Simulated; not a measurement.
# The substitutional impurity Co_Mg in MgO (Fm-3m) at charge +1

Aim: the structure, spin and electronic states of Co_Mg in MgO (Fm-3m) with charge +1. The model is a cell of 54 host atoms with 1 Mg taken out and 1 Co put in.

Calculated with an electronic-structure code; plane-wave PAW DFT, r2SCAN; relaxation and single points of a defect supercell at fixed charge in a uniform background.

In doubt: on Fe and Co compounds r2SCAN can change the orbital order between nearby geometries, unless the shell is half filled, which bears on forces and vibrations.

## (1) Starting point

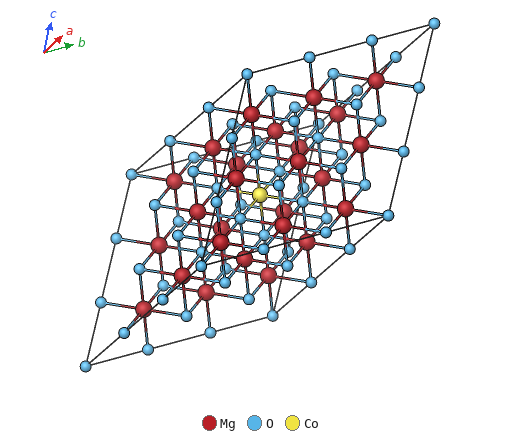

The starting structure, seen from a free direction (magnesium red, oxygen blue, cobalt yellow). Bonds to atoms that aren't drawn are left out. Some periodic images of atoms are drawn too.

The cell holds 54 atoms: 26 Mg, 27 O and 1 Co. Its edges and angles: a = 8.925 Å, b = 8.925 Å, c = 8.925 Å, α = 60.0°, β = 60.0°, γ = 60.0°. It derives from MgO (space group Fm-3m). Nearest the centre at fractional (0.667, 0.667, 0.333): Co51 at 0.00 Å, O28 at 2.10 Å, O44 at 2.10 Å, O32 at 2.10 Å, O34 at 2.10 Å, O46 at 2.10 Å, O50 at 2.10 Å, Mg9 at 2.98 Å. The cell carries charge +1.

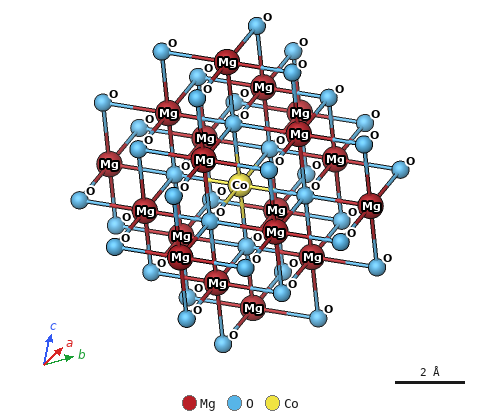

The atoms within 5 Å of the centre.

The host's dielectric constants go in as inputs: 3.24 for the electrons alone, 10.37 with the ions, from a response run on this crystal (DFPT, PBEsol) at that run's own cell.

The cell's shortest repeat is 8.9 Å.

The total moment is held at 2 μB.

## (2) Relaxing the atoms, r2SCAN

Random displacements of about 0.05 Å break the site symmetry at the start, so that the relaxation can reach a distorted minimum if there is one. Forces are taken at one point at (¼, ¼, ¼). The cell holds 1 electron fewer than the neutral one, with a uniform background that keeps it neutral on the whole. The moment is locked at 2 μB to get this spin state; other moments, where tried, are runs of their own.

File qp1_M2.relax/input.yaml:

```yaml
crystal:
  lattice:
    - [0.0, 6.31124291, 6.31124291]
    - [6.31124291, 0.0, 6.31124291]
    - [6.31124291, 6.31124291, 0.0]
  atoms:
    - { symbol: Mg, position: [0.0, 0.0, 0.0] }
    - { symbol: O, position: [0.16666667, 0.16666667, 0.16666667] }
    - { symbol: Mg, position: [0.0, 0.0, 0.33333333] }
    - { symbol: O, position: [0.16666667, 0.16666667, 0.5] }
    - { symbol: Mg, position: [0.0, 0.0, 0.66666667] }
    - { symbol: O, position: [0.16666667, 0.16666667, 0.83333333] }
    - { symbol: Mg, position: [0.0, 0.33333333, 0.0] }
    - { symbol: O, position: [0.16666667, 0.5, 0.16666667] }
    - { symbol: Mg, position: [0.0, 0.33333333, 0.33333333] }
    - { symbol: O, position: [0.16666667, 0.5, 0.5] }
    - { symbol: Mg, position: [0.0, 0.33333333, 0.66666667] }
    - { symbol: O, position: [0.16666667, 0.5, 0.83333333] }
    - { symbol: Mg, position: [0.0, 0.66666667, 0.0] }
    - { symbol: O, position: [0.16666667, 0.83333333, 0.16666667] }
    - { symbol: Mg, position: [0.0, 0.66666667, 0.33333333] }
    - { symbol: O, position: [0.16666667, 0.83333333, 0.5] }
    - { symbol: Mg, position: [0.0, 0.66666667, 0.66666667] }
    - { symbol: O, position: [0.16666667, 0.83333333, 0.83333333] }
    - { symbol: Mg, position: [0.33333333, 0.0, 0.0] }
    - { symbol: O, position: [0.5, 0.16666667, 0.16666667] }
    - { symbol: Mg, position: [0.33333333, 0.0, 0.33333333] }
    - { symbol: O, position: [0.5, 0.16666667, 0.5] }
    - { symbol: Mg, position: [0.33333333, 0.0, 0.66666667] }
    - { symbol: O, position: [0.5, 0.16666667, 0.83333333] }
    - { symbol: Mg, position: [0.33333333, 0.33333333, 0.0] }
    - { symbol: O, position: [0.5, 0.5, 0.16666667] }
    - { symbol: Mg, position: [0.33333333, 0.33333333, 0.33333333] }
    - { symbol: O, position: [0.5, 0.5, 0.5] }
    - { symbol: Mg, position: [0.33333333, 0.33333333, 0.66666667] }
    - { symbol: O, position: [0.5, 0.5, 0.83333333] }
    - { symbol: Mg, position: [0.33333333, 0.66666667, 0.0] }
    - { symbol: O, position: [0.5, 0.83333333, 0.16666667] }
    - { symbol: Mg, position: [0.33333333, 0.66666667, 0.33333333] }
    - { symbol: O, position: [0.5, 0.83333333, 0.5] }
    - { symbol: Mg, position: [0.33333333, 0.66666667, 0.66666667] }
    - { symbol: O, position: [0.5, 0.83333333, 0.83333333] }
    - { symbol: Mg, position: [0.66666667, 0.0, 0.0] }
    - { symbol: O, position: [0.83333333, 0.16666667, 0.16666667] }
    - { symbol: Mg, position: [0.66666667, 0.0, 0.33333333] }
    - { symbol: O, position: [0.83333333, 0.16666667, 0.5] }
    - { symbol: Mg, position: [0.66666667, 0.0, 0.66666667] }
    - { symbol: O, position: [0.83333333, 0.16666667, 0.83333333] }
    - { symbol: Mg, position: [0.66666667, 0.33333333, 0.0] }
    - { symbol: O, position: [0.83333333, 0.5, 0.16666667] }
    - { symbol: Mg, position: [0.66666667, 0.33333333, 0.33333333] }
    - { symbol: O, position: [0.83333333, 0.5, 0.5] }
    - { symbol: Mg, position: [0.66666667, 0.33333333, 0.66666667] }
    - { symbol: O, position: [0.83333333, 0.5, 0.83333333] }
    - { symbol: Mg, position: [0.66666667, 0.66666667, 0.0] }
    - { symbol: O, position: [0.83333333, 0.83333333, 0.16666667] }
    - { symbol: Co, position: [0.66666667, 0.66666667, 0.33333333], spin: 2.0 }
    - { symbol: O, position: [0.83333333, 0.83333333, 0.5] }
    - { symbol: Mg, position: [0.66666667, 0.66666667, 0.66666667] }
    - { symbol: O, position: [0.83333333, 0.83333333, 0.83333333] }
  host:
    repeats: [3, 3, 3]
    atoms:
      - { symbol: Mg, position: [0.0, 0.0, 0.0] }
      - { symbol: O, position: [0.5, 0.5, 0.5] }
total_charge: 1
basis:
  ecutwfc: 500
  xc_grid: 2
hamiltonian:
  xc: r2scan
  pseudopotentials: { kind: paw, paw: { folder: soft_1 } }
kpoints:
  mp_grid: { grid: [1, 1, 1], shift: [0.25, 0.25, 0.25] }
magnetization:
  spin_polarized: true
  initial_magnetization: 2
  spin_locking: { lock_magnetization: hard }
scf:
  occupations: { method: fixed }
  max_iter: 100
output:
  forces: true
  charged_corrections:
    epsilon: 3.24
    static_epsilon: 10.37
    defect_position: [0.666667, 0.666667, 0.333333]
relax:
  f_tol: 0.02
  max_steps: 80
  random_displacement: { amplitude: 0.05, seed: 8120 }
checkpoint:
  write: "../qp1_M2.relax.run"
  compress: false
  write_wavefunctions: true
  write_every: 100000
```

Launch:

```console
> dft run input.yaml --threads 8 --pin off --max-ram 15073MiB --backend cpu --events-out ev --progress --plain --runs-dir out
```

Numbers of over 12 decimals in the logs are rounded to 6 here.

Log:

```text
[... repeated set-up lines and file paths are left out, and long positions are rounded to six places ...]
Warning: This run holds its total moment fixed (magnetization.spin_locking.lock_magnetization: hard) and mixes its density by anderson or broyden (scf.mixing.algorithm, typed or taken by auto). [...]
Engine: dft, x86_64-unknown-linux-gnu
Pseudopotentials: kind: paw
Pseudopotential: Mg, paw, valence charge 10, recommended cutoff 500 eV (meta_gga), soft_1/Mg.paw
Pseudopotential: O, paw, valence charge 6, recommended cutoff 500 eV (meta_gga), soft_1/O.paw
Pseudopotential: Co, paw, valence charge 17, recommended cutoff 500 eV (meta_gga), soft_1/Co.paw
Functional definition: r2SCAN
  parameter k0 = 0.174
  parameter k1 = 0.065
  parameter a1 = 4.9479
  exchange = r2scan_x(k0 = k0, k1 = k1, a1 = a1)
  correlation = r2scan_c
Crystal: 54 atoms, lattice volume = 502.776 Å³
Basis set: ecut = 500 eV, 12675 PW (Γ), exchange–correlation on 144×144×144 points (8 copies of the dense FFT grid, shifted against one another)
Bands: 274, of which v1, the nominal top of the filled ones, is band 219 counted from 1 (218 counted from 0)
Symmetry: 1 space group operations
k-points: 1
Non-local potential: Mg, projectors of the file, l = 0: 3, l = 1: 2, l = 2: 1
Non-local potential: O, projectors of the file, l = 0: 2, l = 1: 2, l = 2: 1
Non-local potential: Co, projectors of the file, l = 0: 3, l = 1: 2, l = 2: 3, l = 3: 1
PAW form: soft (Blöchl's): semilocal exchange-correlation on the pseudo side does not see the compensation charge
PAW frozen core: Mg, regenerated for the run's functional (the file was generated under x = pbe(κ = 0.804, μ = 0.219515), c = pbe(β = 0.066725))
PAW frozen core: O, regenerated for the run's functional (the file was generated under x = pbe(κ = 0.804, μ = 0.219515), c = pbe(β = 0.066725))
PAW frozen core: Co, regenerated for the run's functional (the file was generated under x = pbe(κ = 0.804, μ = 0.219515), c = pbe(β = 0.066725))
PAW one-centre angular grid: Mg, 302 points (default); XC on 224 Gauss nodes
PAW one-centre angular grid: O, 302 points (default); XC on 160 Gauss nodes
PAW one-centre angular grid: Co, 590 points (default); XC on 160 Gauss nodes
Initial density: superposition of atomic densities (chi_scale 0.1, normalization cell, long waves kept (reshape's long-wave potential 0.04 eV rms))
Starting moments: Σ|m| = 2 μB on 1 of 54 sites
Initial wavefunctions: pseudopotential atomic-orbital guess
Functional: x = r2scan, c = r2scan; τ floored in thin density (d = 2e-4 eV/Å³)
SCF iter   1: F=—  HF=-70655.027667 eV  |F-HF|=—  |Δ(HF+E_count)|=         —  Δρ=8.81e-2 (↑5.38e-2 ↓8.81e-2)  dr2=6.92e1  dr2_τ=4.83e-1  dr2_m=2.45e0  M=2.000 μB ∫|m|=2.146 μB  β_m=1.20  ethr=3.10e-3  ⟨swp⟩=5.0  Hψ=1560  notcnv=0  defer=104
preconditioner: auto → Resta (q_TF=auto, 2.666 Å⁻¹)  ε∞=3.3  [insulator: Δε(μ)=0.018 eV  Ē_g=16.445 eV  n_scr=168 (ndim 8)  ℏωp=24.7 eV  f_vac=0.000  ε∞_Penn≈3.3]
spin=Collinear: Resta preconditioning applied to the charge; magnetization (m = ρ↑ − ρ↓) channel mixes plain (no charge-response kernel on spin).
SCF iter   2: F=—  HF=-70659.934431 eV  |F-HF|=—  |Δ(HF+E_count)|=    4.91e0  Δρ=6.94e-2 (↑3.35e-2 ↓6.94e-2)  dr2=3.34e1  dr2_τ=2.60e-1  dr2_m=3.94e0  M=2.000 μB ∫|m|=2.356 μB  β_m=1.20  ethr=3.10e-3  ⟨swp⟩=4.0  Hψ=1050  notcnv=0  defer=101  κ⁻¹=1.0e0(r=1)
SCF iter   3: F=—  HF=-70659.049692 eV  |F-HF|=—  |Δ(HF+E_count)|=   8.85e-1  Δρ=3.28e-2 (↑2.50e-2 ↓3.28e-2)  dr2=1.14e1  dr2_τ=7.35e-2  dr2_m=3.92e-1  M=2.000 μB ∫|m|=2.327 μB  β_m=1.20  ethr=3.10e-3  ⟨swp⟩=3.0  Hψ=1034  notcnv=0  defer=105  κ⁻¹=6.9e-3(r=2)
SCF iter   4: F=—  HF=-70662.349343 eV  |F-HF|=—  |Δ(HF+E_count)|=    3.30e0  Δρ=4.59e-2 (↑1.82e-2 ↓4.59e-2)  dr2=1.57e1  dr2_τ=9.10e-2  dr2_m=1.31e0  M=2.000 μB ∫|m|=2.444 μB  β_m=1.20  ethr=2.60e-3  ⟨swp⟩=2.5  Hψ=1039  notcnv=0  defer=103  κ⁻¹=2.7e-3(r=3)
SCF iter   5: F=—  HF=-70662.824659 eV  |F-HF|=—  |Δ(HF+E_count)|=   4.75e-1  Δρ=9.40e-3 (↑7.44e-3 ↓9.40e-3)  dr2=1.13e0  dr2_τ=7.18e-3  dr2_m=4.62e-2  M=2.000 μB ∫|m|=2.481 μB  β_m=1.20  ethr=2.60e-3  ⟨swp⟩=2.5  Hψ=1005  notcnv=0  defer=105  κ⁻¹=2.0e-3(r=4)
SCF iter   6: F=—  HF=-70662.975292 eV  |F-HF|=—  |Δ(HF+E_count)|=   1.51e-1  Δρ=7.73e-3 (↑3.65e-3 ↓7.73e-3)  dr2=5.11e-1  dr2_τ=2.66e-3  dr2_m=3.43e-2  M=2.000 μB ∫|m|=2.485 μB  β_m=1.20  ethr=2.58e-4  ⟨swp⟩=2.0  Hψ=1031  notcnv=0  defer=105  κ⁻¹=3.0e-4(r=5)
SCF iter   7: F=—  HF=-70662.980684 eV  |F-HF|=—  |Δ(HF+E_count)|=   5.39e-3  Δρ=3.36e-3 (↑1.85e-3 ↓3.36e-3)  dr2=9.07e-2  dr2_τ=6.45e-4  dr2_m=7.52e-3  M=2.000 μB ∫|m|=2.522 μB  β_m=1.20  ethr=1.17e-4  ⟨swp⟩=2.0  Hψ=543  notcnv=0  defer=105  κ⁻¹=5.0e-5(r=6)
SCF iter   8: F=—  HF=-70662.992757 eV  |F-HF|=—  |Δ(HF+E_count)|=   1.21e-2  Δρ=6.26e-4 (↑6.18e-4 ↓6.26e-4)  dr2=4.76e-3  dr2_τ=8.09e-5  dr2_m=5.59e-5  M=2.000 μB ∫|m|=2.572 μB  β_m=1.20  ethr=2.07e-5  ⟨swp⟩=2.0  Hψ=1030  notcnv=0  defer=106  κ⁻¹=8.2e-6(r=7)
SCF iter   9: F=—  HF=-70663.001053 eV  |F-HF|=—  |Δ(HF+E_count)|=   8.30e-3  Δρ=4.52e-4 (↑4.31e-4 ↓4.52e-4)  dr2=1.18e-3  dr2_τ=2.79e-5  dr2_m=3.40e-4  M=2.000 μB ∫|m|=2.586 μB  β_m=1.20  ethr=1.09e-6  ⟨swp⟩=2.0  Hψ=891  notcnv=0  defer=106  κ⁻¹=2.8e-6(r=8)
[...]
relax step   8: F+E_penalty+E_count = -70664.23390773 eV  Δ(F+E_penalty+E_count) = +6.375e-5 eV  max|allowed force component| = 2.522e-2 eV/Å  Δτ_max = 0.0051 Å  (13 SCF iters, rejected (line search))
[...]
relax step   9: F+E_penalty+E_count = -70664.23414422 eV  Δ(F+E_penalty+E_count) = -1.727e-4 eV  max|allowed force component| = 2.272e-3 eV/Å  Δτ_max = 0.0023 Å  (8 SCF iters, accepted)
NSCF: frozen V_eff on 1 k-points
the band table was solved once a step of the walk had ended and its energy, with any forces and stress, was formed, with the checks that follow a solve (2300 applications of the Hamiltonian). They found nothing against the state; [...]
iter 1 solved again at ethr=3.02e-12 eV; its pass at ethr=3.10e-3 eV (dr2=1.32e-8 eV) is discarded
SCF iter   1: F=—  HF=-70664.234144 eV  |F-HF|=—  |Δ(HF+E_count)|=         —  Δρ=1.90e-6 (↑1.26e-6 ↓1.90e-6)  dr2=1.32e-8  dr2_τ=1.55e-10  dr2_m=2.08e-9  M=2.000 μB ∫|m|=2.354 μB  β_m=1.20  ethr=3.02e-12  ⟨swp⟩=1.5  Hψ=1748  notcnv=0
SCF iter   2: F=-70664.234144 eV  HF=-70664.234144 eV  |F-HF|=8.65e-8  |Δ(HF+E_count)|=   4.30e-8  Δρ=1.78e-6 (↑1.19e-6 ↓1.78e-6)  dr2=1.08e-8  dr2_τ=1.22e-10  dr2_m=1.69e-9  M=2.000 μB ∫|m|=2.354 μB  ethr=3.02e-12  ⟨swp⟩=3.0  Hψ=1242  notcnv=0
SCF 10 converged in 2 iterations: F = -70664.234144 eV  dr2 = 1.08e-8
NSCF: frozen V_eff on 1 k-points
the band table was solved once a step of the walk had ended and its energy, with any forces and stress, was formed, with the checks that follow a solve (1592 applications of the Hamiltonian). They found nothing against the state; [...]
SCF converged after 2 iterations
Stability not checked: this state was not tested for a lower state beside it, because the mixer in use, unlike msr1, does not test its closes by its own steps (another_mixer; see scf.mixing.algorithm and scf.lower_state_search)
Magnetization: 2.0000 μB (220.0000 up, 218.0000 down)
Absolute magnetization: 2.3597 μB (∫|ρ↑−ρ↓|, with the PAW one-centre terms)
Spin contamination: 0.1106 ħ² per cell (⟨S²⟩ above its minimum at these occupations)
Per-site moments (μB) at R_I (Å): [(0.00187224, 0.858746), (-0.00492429, 0.866373), (1.81850125799172e-5, 0.867734), [... 51 left out ...]
Free energy (F): -70664.234144 eV
Harris-Foulkes:  -70664.234144 eV  (|F-HF|=8.65e-8)
Internal energy: -70664.234144 eV  (E = F + TS)
E sigma→0 (E₀):  -70664.234144 eV
Fermi energy:    8.697958 (↑ 8.697958, ↓ 8.434468) eV
--- Per-component energies (eV) ---
  E_band       = -8501.109270
  E_kinetic    = 6799.632575
  E_local      = -47823.478845  (includes V_loc(G=0)·N_el)
  E_nonlocal   = 6899.094626
  E_hartree    = 16292.877764
  E_xc         = -2712.209964
  E_vxc        = -3909.909093  (∫ρ·V_xc dr)
  E_paw        = -13945.967027  (= ΣΔE_a)
  E_vpaw       = -3302.810443  (= ΣTr[D̂ρ^β])
  E_aug_tail   = 0.007464  (compensation charges beyond the density's cutoff)
  E_vtau       = 250.597687  (kinetic-family band-sum trace: ∫τ·v_τ [+ j·A + Jᵃ·Aᵃ] dr)
  E_ewald      = -36172.351712
  E_core_change = -1.839025  (= ΣΔE_core)
  E_smearing   = -0.000000  (= −TS)
  E_closure    = 0.000000  (closes the sum)
  E_deformation_potential = 18.471109  (in the stress; not in F)
  Σ components = -70664.234144   (vs F -70664.234144, Δ=0.00e0)
--- Forces (eV/Å), atoms counted from 1 ---
  atom   1  Mg     0.00120364    -0.00007957     0.00144031
  atom   2  O      0.00113968     0.00059959    -0.00030619
  [... 25 atoms left out ...]
  atom  28  O      0.00039989    -0.00067094     0.00057155
  [... 3 atoms left out ...]
  atom  32  O      0.00086511    -0.00075027    -0.00069538
  [... 1 atom left out ...]
  atom  34  O      0.00067870    -0.00074353    -0.00027412
  atom  35  Mg     0.00080889     0.00008815    -0.00096516
  [... 8 atoms left out ...]
  atom  44  O      0.00064579     0.00030017    -0.00045175
  [... 1 atom left out ...]
  atom  46  O      0.00027060    -0.00035283    -0.00007062
  atom  47  Mg     0.00088453     0.00003286    -0.00084153
  [... 2 atoms left out ...]
  atom  50  O      0.00096614    -0.00035048    -0.00155311
  atom  51  Co    -0.00015498    -0.00009930    -0.00019521
  [... 1 atom left out ...]
  atom  53  Mg     0.00119039     0.00120297     0.00018721
  [... 1 atom left out ...]
  max |Σ_I F_I| component: 2.93e-2 eV/Å
--- Charged-cell corrections in eV (Makov–Payne, q = +1.000 e, ε = 10.370) ---
  F (periodic)     = -70664.234144  (uncorrected; the corrections below are reported, never added to it)
  E_corr1          = +0.252188  (monopole, q²α_M/2εL)
  F Makov-Payne    = -70663.981956  (F + E_corr1; no measured alignment; for a localised charge, not one spread in a band: unchecked)
  no potential alignment in this run, which stands beside a crystal: run the host's input off dft write-host-input, and read the two finished runs by dft place-levels (neither reads a slab, a wire or a sheet, whose cell leaves a vacuum)
--- Band table (eV) ---
  k-point 0 ↑: bands = ["-91.6220", "-67.1924", "-67.1908", "-67.1908", [... 266 left out ...] "21.4355", "21.4982", "21.5145", "21.5933"]
  k-point 0 ↓: bands = ["-88.4484", "-67.1924", "-67.1908", "-67.1907", [... 266 left out ...] "21.4756", "21.5089", "21.5699", "21.6471"]
--- Relaxed structure (9 steps of the walk, 8 accepted, 0 SCFs on fresh bases) ---
  F+E_penalty+E_count = -70664.23414422 eV   max|allowed force component| = 2.272e-3 eV/Å
  atoms:
    - { symbol: Mg, position: [0.000500, 0.002161, -0.001197] }
    - { symbol: O, position: [0.165372, 0.167106, 0.167050] }
    [... 25 atoms left out ...]
    - { symbol: O, position: [0.495516, 0.497200, 0.503997] }
    [... 3 atoms left out ...]
    - { symbol: O, position: [0.508985, 0.824069, 0.177466] }
    [... 1 atom left out ...]
    - { symbol: O, position: [0.508490, 0.823444, 0.490369] }
    - { symbol: Mg, position: [0.330688, 0.664333, 0.668585] }
    [... 8 atoms left out ...]
    - { symbol: O, position: [0.822315, 0.510738, 0.177514] }
    [... 1 atom left out ...]
    - { symbol: O, position: [0.821822, 0.510114, 0.490445] }
    - { symbol: Mg, position: [0.662627, 0.332395, 0.668610] }
    [... 2 atoms left out ...]
    - { symbol: O, position: [0.835321, 0.836989, 0.163879] }
    - { symbol: Co, position: [0.665412, 0.667094, 0.333943] }
    [... 1 atom left out ...]
    - { symbol: Mg, position: [0.665202, 0.666892, 0.668533] }
    [... 1 atom left out ...]
```

Run time: 5.1 min. Hardware: 8 threads of Intel Xeon Platinum 8175M at 2.50GHz (Skylake/Cascade Lake), shared host; peak memory 2.6 GiB.

The steps of the relaxation:

```tsv
step	energy less that of the first step (eV)	largest force component (eV/Å)
1	0.0000	1.6244
2	-0.7967	1.0397
3	-0.8001	1.9519
4	-1.1770	0.5999
5	-1.2241	0.1093
6	-1.2276	0.0489
7	-1.2291	0.0241
8	-1.2290	0.0252
9	-1.2293	0.0023
```

Relaxation step 8 was tried and not accepted.

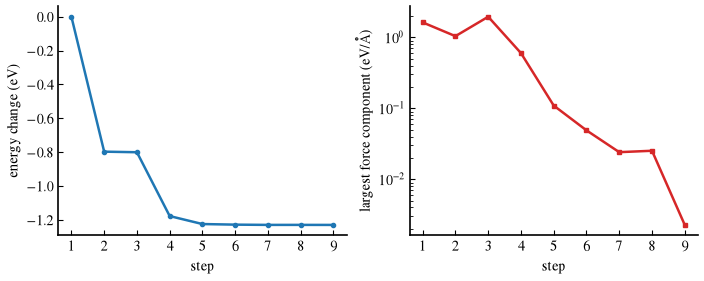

Energy and largest force along the relaxation.

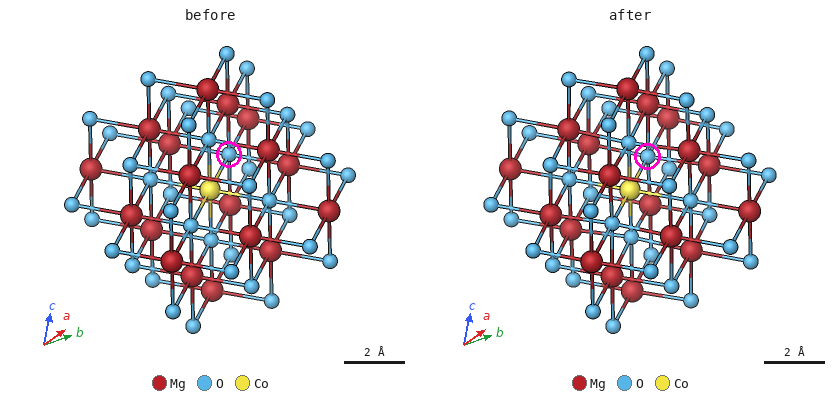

Before and after: the atoms that start within 5 Å of the centre. O34, which moves most, is ringed if it is among them.

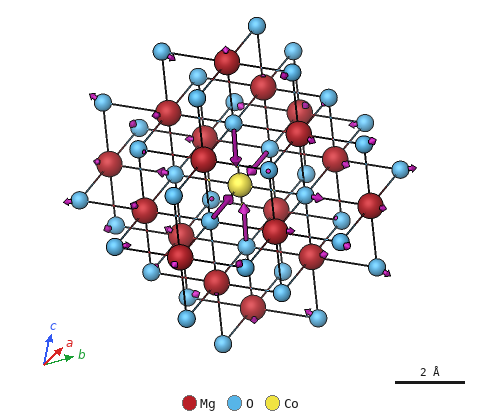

Displacements in the relaxation from the typed sites near the centre, exaggerated, the mean shift taken out; the longest in the cell stands for 0.13 Å.

The atoms that moved most (Å, from the sites as typed, ahead of the random displacement, the mean shift of all atoms taken out):

```tsv
atom	dx	dy	dz	length
O34	-0.130	-0.003	-0.004	0.130
O44	0.130	0.003	0.004	0.130
O32	0.003	0.129	0.004	0.129
O46	-0.003	-0.129	-0.004	0.129
O50	-0.001	-0.001	0.041	0.041
O28	0.001	0.001	-0.041	0.041
Mg39	-0.009	-0.002	0.026	0.028
Mg15	-0.002	-0.009	0.026	0.028
```

The largest force component ends at 0.0023 eV/Å, within the tolerance of 0.02 eV/Å. The energy fell by 1.23 eV, counted from the randomly displaced start.

Neighbours of Co51 at the end:

```tsv
atom	distance (Å)
O34	1.974
O44	1.974
O32	1.975
O46	1.975
O28	2.144
O50	2.145
Mg9	2.982
Mg21	2.982
Mg49	2.985
Mg53	2.985
Mg13	2.987
Mg35	2.987
Mg47	2.987
Mg37	2.987
Mg15	2.988
Mg39	2.988
```

(Continued in part 2 of 2.)

[Logs are printed without paths, hosts, clocks, repeated set-up lines and the standing remarks that a program may print on its own settings, such as how far it seeks lower states.]

[Hosts, paths, dates, database ids (printed as entryN), source tags and the programs' standing remarks are cut or masked in the printed files.]

[A defect's name tells the site on which it was built; relaxed atoms can leave that site.]

[For some hosts the program warned that the k-mesh of the response run may be too coarse for force constants and the static dielectric constant; such warnings are not shown here.]
